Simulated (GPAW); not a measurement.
# Energy-loss spectra of PbS (Galena) at finite momentum

What would EELS show for PbS (Galena) at finite q? The cell comes from an older database entry, whose edges can differ from later determinations, mostly by under a per cent.

Calculated with GPAW 26.7.0; DFT, LDA, plane-wave PAW (GPAW data sets), scalar-relativistic, RPA, finite momentum transfer.

The database entry behind the starting cell differs from later determinations by our own check (about 0.1 % short), so it need not match the best structure at ambient conditions.

## 1. Set-up

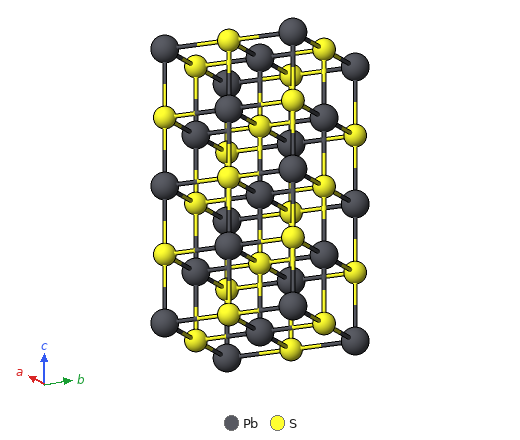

The starting structure, seen from a free direction (lead dark grey, sulfur yellow). 1×1×2 cells are drawn. This picture shows the conventional cell, with its axes. Some periodic images of atoms are drawn too.

As a file:

```
Pb S
1.0
     0.00000    2.96575    2.96575
     2.96575    0.00000    2.96575
     2.96575    2.96575    0.00000
Pb S
1 1
Direct
  0.00000 0.00000 0.00000
  0.50000 0.50000 0.50000
```

## 2. Ground state

The self-consistent density comes first; it also tells whether there is a gap, which decides the occupations and the need for a Drude term.

This step: DFT, LDA, plane-wave PAW (GPAW data sets), scalar-relativistic, ground state (GPAW 26.7.0).

File gs.py:

```python
from ase import Atoms
from ase.dft.bandgap import bandgap
from gpaw import GPAW, PW, FermiDirac

atoms = Atoms(['Pb', 'S'],
              cell=[[0.000000000000, 2.965750000000, 2.965750000000],
                    [2.965750000000, 0.000000000000, 2.965750000000],
                    [2.965750000000, 2.965750000000, 0.000000000000]],
              scaled_positions=[[0.000000000000, 0.000000000000, 0.000000000000],
                                [0.500000000000, 0.500000000000, 0.500000000000]],
              pbc=[True, True, True])
atoms.calc = GPAW(mode=PW(500), xc='LDA', kpts={'size': (7, 7, 7), 'gamma': True},
                  occupations=FermiDirac(0.05), maxiter=150, txt='gs.txt')
print('energy (eV)', atoms.get_potential_energy())
print('Fermi level (eV)', atoms.calc.get_fermi_level())
print('valence electrons', atoms.calc.get_number_of_electrons())
print('gap (eV)', bandgap(atoms.calc, output=None)[0])
print('direct gap (eV)', bandgap(atoms.calc, direct=True, output=None)[0])
atoms.calc.write('gs.gpw')
```

On the command line:

```
$ OMP_NUM_THREADS=1 python gs.py
```

Numbers of over 12 decimals in the logs are rounded to 6 here.

The program printed:

```text
__  _  _
 | _ |_)|_||  |
 |__||  | ||/\| - 26.7.0

Versions:
  Python: 3.12.14
  ASE:    3.29.0
  Numpy:  2.5.5
  Scipy:  1.18.1
  Libxc:  7.0.0

Input parameters:
  mode=PW(ecut=500.0),
  kpts=MonkhorstPack(size=(7, 7, 7), gamma=True),
  maxiter=150,
  occupations=Occupations(name='fermi-dirac', width=0.05, fixmagmom=False),
  xc=XC(name='LDA')

Diagonalizing LCAO Hamiltonian
Converting LCAO to pw mode

[...]
|          2 |       -10.803 |     2.000 |
|          3 |       -10.801 |     2.000 |
[...]
|         11 |        10.959 |     0.000 |
|         12 |        10.959 |     0.000 |

Gap: 0.867 eV
Transition (v -> c):
  (s=0, k=19, n=9, [0.43, 0.43, 0.43]) -> (s=0, k=19, n=10, [0.43, 0.43, 0.43])
No difference between direct/indirect transitions

--- standard output ---
energy (eV) -10.230552
Fermi level (eV) 6.061200
valence electrons 20.0
gap (eV) 0.867465
direct gap (eV) 0.867465
[key lines of the parts left out:]
Converged in 8 steps
Free energy:     -10.230556
dipole moment: (-25.169527, -25.169527, -25.169527)  # |e|*Ang
```

The job ended after 8.2 s (1 thread of Arm Neoverse V1, shared host; peak memory 0.14 GiB).

This step gave:

```
energy                 : -10.23 eV
Fermi energy           : 6.061 eV
gap on the k-mesh      : 0.8675 eV
direct gap on the mesh : 0.8675 eV
electrons              : 20
```

There is a gap, 0.87 eV on this mesh (points off the mesh can give less).

## 3. Bands for the response

At the fixed density, many empty bands are solved on the mesh of the response, since the spectrum sums over them.

This step: DFT, LDA, plane-wave PAW (GPAW data sets), scalar-relativistic, bands at fixed density (GPAW 26.7.0).

File nscf.py:

```python
from ase.dft.bandgap import bandgap
from gpaw import GPAW, FermiDirac

calc = GPAW('gs.gpw').fixed_density(kpts={'size': (16, 16, 16), 'gamma': True}, nbands=43, convergence={'bands': 37},
                                    occupations=FermiDirac(0.001), txt='nscf.txt')
print('gap (eV)', bandgap(calc, output=None)[0])
print('direct gap (eV)', bandgap(calc, direct=True, output=None)[0])
print('top band over the Fermi level (eV)', min(calc.get_eigenvalues(kpt=k)[36] for k in range(len(calc.get_ibz_k_points()))) - calc.get_fermi_level())
calc.write('full.gpw', mode='all')
```

On the command line:

```
$ OMP_NUM_THREADS=1 python nscf.py
```

The program printed:

```text
Diagonalizing LCAO Hamiltonian
Converting LCAO to pw mode
convergence criteria:
- Maximum integral of absolute [eigenst]ate change: 4e-08 eV^2 / valence electron
maximum number of iterations: 150

SCF iterations
|iter     |      energy | eigst |  dens |
|iter:   1||             | +3.63 |       |
|iter:   2||             | +2.22 |       |
|iter:   3||             | +1.32 |       |
[...]
|iter:  16||             | -6.80 |       |
|iter:  17||             | -7.30 |       |
|iter:  18||             | -7.82c|       |
SCF steps: 18
  __  _  _
 | _ |_)|_||  |
 |__||  | ||/\| - 26.7.0

Versions:
  Python: 3.12.14
  ASE:    3.29.0
  Numpy:  2.5.5
  Scipy:  1.18.1
  Libxc:  7.0.0

Input parameters:
  mode=PW(ecut=500.0),
  convergence={'bands': 37},
  gpts=array([24, 24, 24]),
  kpts=MonkhorstPack(size=(16, 16, 16), gamma=True),
  maxiter=150,
  nbands=43,
  occupations=Occupations(name='fermi-dirac', width=0.001, fixmagmom=False),
  parallel={},
  xc=XC(name='LDA')

--- standard output ---
gap (eV) 0.187017
direct gap (eV) 0.187017
top band over the Fermi level (eV) 29.012188
```

It took 4.9 min on 1 thread; peak memory 0.32 GiB.

This step gave:

* gap on the k-mesh: 0.1870 eV
* direct gap on the mesh: 0.1870 eV

## 4. Loss at finite momentum

At finite momentum transfer the loss function −Im 1/ε shows plasmons and single-particle transitions.

This step: DFT, LDA, plane-wave PAW (GPAW data sets), scalar-relativistic, RPA, finite momentum transfer (GPAW 26.7.0).

File eels.py:

```python
import numpy as np
from gpaw.response.df import DielectricFunction

df = DielectricFunction('full.gpw', frequencies={'type': 'nonlinear', 'domega0': 0.03, 'omega2': 8},
                        ecut=80,
                        eta=0.1,
                        nbands=37,
                        txt='df.txt')
for i, q_c in enumerate([[0.0000000000, 0.0000000000, 0.0625000000], [0.0000000000, 0.0000000000, 0.1875000000], [0.0000000000, 0.0000000000, 0.3125000000], [0.0000000000, 0.0000000000, 0.5000000000], [0.0000000000, 0.0000000000, 0.7500000000], [0.0000000000, 0.0000000000, 1.0000000000]]):
    df.get_eels_spectrum(xc='RPA', q_c=np.array(q_c), filename=f'eels_{i}.csv')
```

On the command line:

```
$ OMP_NUM_THREADS=1 python eels.py
```

The program printed:

```text
Using integrator: PointIntegrator
NonLinearFrequencyDescriptor(from 0.000 to 49.845 eV, 465 points)
Nonperiodic BCs:  [False False False]
Using integrator: PointIntegrator
NonLinearFrequencyDescriptor(from 0.000 to 49.845 eV, 465 points)
Nonperiodic BCs:  [False False False]

Calculating chi0 body with:
    Ground state adapter containing:
    Number of spins: 1
    Number of kpoints: 4096
    Number of irreducible kpoints: 145
    Number of completely occupied states: 10
    Number of partially occupied states: 10

    Linear response parametrization:
    q_c: [0.0, 0.0, 0.0625]
    Number of frequency points: 465
    Planewave cutoff: 80.0
    Number of bands: 37
    Number of planewaves: 71
    Broadening (eta): 0.1

Integrating chi0 body.

Symmetries of q_c:
    Direct symmetries (Uq -> q): 6
    Indirect symmetries (TUq -> q): 0
In total 6 allowed symmetries.

816 groups of equivalent kpoints. 80.078125% reduction.

Integral kind: spectral function
```

Wall time 5.4 min (1 thread); peak memory 0.38 GiB.

Numbers from this step:

| Quantity | Value |
| --- | --- |
| centre of weight of the strongest loss peak in the window | 15.19 eV |

The loss function −Im 1/ε(q,E) has structure finer than the step of the table below, so its rows give means over 2 eV, whole bins alone (the curve runs from 0 to 28.9 eV). Peaks (eV: height): q = 0.11 Å⁻¹ 15.1: 2.32, 21.6: 1.62; q = 0.34 Å⁻¹ 9.1: 0.807, 15.3: 1.88, 21.8: 1.66; q = 0.57 Å⁻¹ 9.2: 0.914, 16.4: 1.34, 21.8: 1.63; q = 0.92 Å⁻¹ 9.0: 0.651, 23.3: 1.52; q = 1.38 Å⁻¹ 24.8: 1.20.

The momentum lies along (0.58, 0.58, -0.58); shown as far as the bands summed reach, 29 eV; sum at mesh points, not converged in k. Loss function −Im 1/ε(q,E) against energy loss; means over each step:

```csv
energy loss (eV),q = 0.11 Å⁻¹,q = 0.34 Å⁻¹,q = 0.57 Å⁻¹,q = 0.92 Å⁻¹,q = 1.38 Å⁻¹
2,0.0198,0.0165,0.0124,0.00665,0.0123
4,0.0651,0.0475,0.0363,0.0327,0.0397
6,0.209,0.153,0.0956,0.1000,0.0986
8,0.415,0.448,0.418,0.291,0.149
10,0.561,0.600,0.660,0.534,0.283
12,0.784,0.697,0.554,0.448,0.309
14,1.46,1.20,0.940,0.593,0.318
16,1.71,1.61,1.25,0.726,0.376
18,0.675,0.790,0.933,0.791,0.467
20,0.957,0.953,0.996,1.02,0.674
22,1.19,1.26,1.37,1.38,0.871
24,0.574,0.670,0.833,1.17,1.12
26,0.509,0.519,0.555,0.695,0.939
```

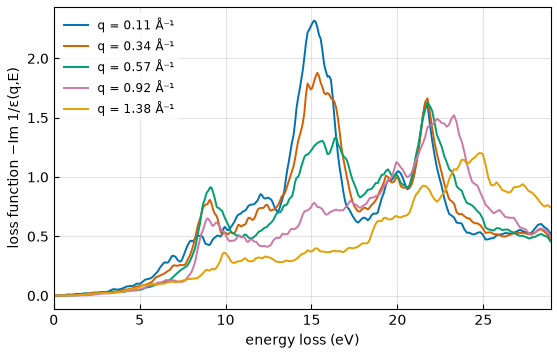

Loss function −Im 1/ε(q,E), plotted against energy loss.

## 5. Loss with ALDA

The adiabatic LDA kernel adds short-range exchange and correlation to the response; in crystals it binds no excitons.

This step: DFT, LDA, plane-wave PAW (GPAW data sets), scalar-relativistic, linear-response TDDFT with the ALDA kernel, finite momentum transfer (GPAW 26.7.0).

File eels.py:

```python
import numpy as np
from gpaw.response.df import DielectricFunction

df = DielectricFunction('full.gpw', frequencies={'type': 'nonlinear', 'domega0': 0.03, 'omega2': 8},
                        ecut=80,
                        eta=0.1,
                        nbands=37,
                        txt='df.txt')
for i, q_c in enumerate([[0.0000000000, 0.0000000000, 0.2500000000], [0.0000000000, 0.0000000000, 0.5000000000]]):
    df.get_eels_spectrum(xc='ALDA', q_c=np.array(q_c), filename=f'eels_{i}.csv')
```

On the command line:

```
$ OMP_NUM_THREADS=1 python eels.py
```

The program printed:

```text
Using integrator: PointIntegrator
NonLinearFrequencyDescriptor(from 0.000 to 49.845 eV, 465 points)
Nonperiodic BCs:  [False False False]
Using integrator: PointIntegrator
NonLinearFrequencyDescriptor(from 0.000 to 49.845 eV, 465 points)
Nonperiodic BCs:  [False False False]

Calculating chi0 body with:
    Ground state adapter containing:
    Number of spins: 1
    Number of kpoints: 4096
    Number of irreducible kpoints: 145
    Number of completely occupied states: 10
    Number of partially occupied states: 10

    Linear response parametrization:
    q_c: [0.0, 0.0, 0.25]
    Number of frequency points: 465
    Planewave cutoff: 80.0
    Number of bands: 37
    Number of planewaves: 83
    Broadening (eta): 0.1

Integrating chi0 body.

Symmetries of q_c:
    Direct symmetries (Uq -> q): 6
    Indirect symmetries (TUq -> q): 0
In total 6 allowed symmetries.

816 groups of equivalent kpoints. 80.078125% reduction.

Integral kind: spectral function
```

The job ended after 1.9 min (1 thread; peak memory 1.1 GiB).

This step gave:

* centre of weight of the strongest loss peak in the window: 21.33 eV

The loss function −Im 1/ε(q,E) has structure finer than the step of the table below, so its rows give means over 1 eV, whole bins alone (the curve runs from 0 to 28.9 eV). Peaks (eV: height): q = 0.46 Å⁻¹ 8.8: 0.896, 15.3: 1.65, 21.8: 1.90; q = 0.92 Å⁻¹ 8.8: 0.677, 22.3: 1.68.

The momentum lies along (0.58, 0.58, -0.58); shown as far as the bands summed reach, 29 eV; sum at mesh points, not converged in k. The loss function −Im 1/ε(q,E) by energy loss; means over each step:

```csv
energy loss (eV),q = 0.46 Å⁻¹,q = 0.92 Å⁻¹
1,0.00306,0.00108
2,0.0143,0.00510
3,0.0288,0.0199
4,0.0378,0.0373
5,0.0666,0.0654
6,0.126,0.122
7,0.215,0.150
8,0.409,0.329
9,0.794,0.632
10,0.556,0.510
11,0.490,0.496
12,0.599,0.460
13,0.739,0.524
14,1.07,0.622
15,1.54,0.796
16,1.54,0.765
17,1.15,0.816
18,0.849,0.831
19,1.06,0.984
20,1.04,1.18
21,1.30,1.31
22,1.56,1.65
23,0.957,1.50
24,0.735,1.03
25,0.597,0.775
26,0.519,0.646
27,0.496,0.539
28,0.492,0.500
```

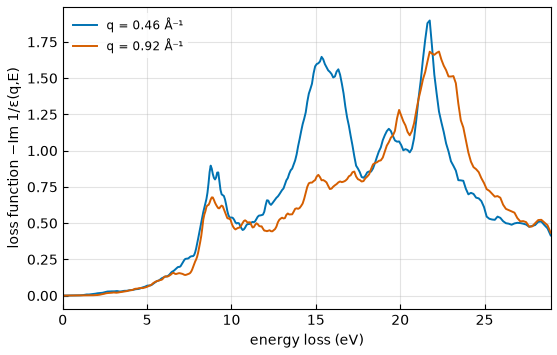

Loss function −Im 1/ε(q,E) against energy loss.

## 6. Outcome

```json
{
  "centre of weight of the strongest loss peak in the window (loss at finite momentum, q = 0.12 per Å)": "15.2 eV",
  "centre of weight of the strongest loss peak in the window (loss with ALDA, q = 0.46 per Å)": "21.3 eV"
}
```

In words: At q = 0.11 Å⁻¹ the loss function has distinct maxima near 12.1 eV, 15.2 eV, 20.1 eV and 21.7 eV. Heights and fine structure depend on the k-mesh and the broadening typed. Spin-orbit coupling is left out although heavy atoms are present. The window ends at 29 eV, and stronger loss can lie above it. Excitons are missing, and the LDA gap sets the onset of loss too low as a rule.

[Machine, clock and banner lines and Python warnings are left out of the logs.]

[Logs are printed without paths, hosts, clocks, repeated set-up lines and the standing remarks that a program may print on its own settings, such as how far it seeks lower states.]

[Hosts, paths, dates, database ids (printed as entryN), source tags and the programs' standing remarks are cut or masked in the printed files.]
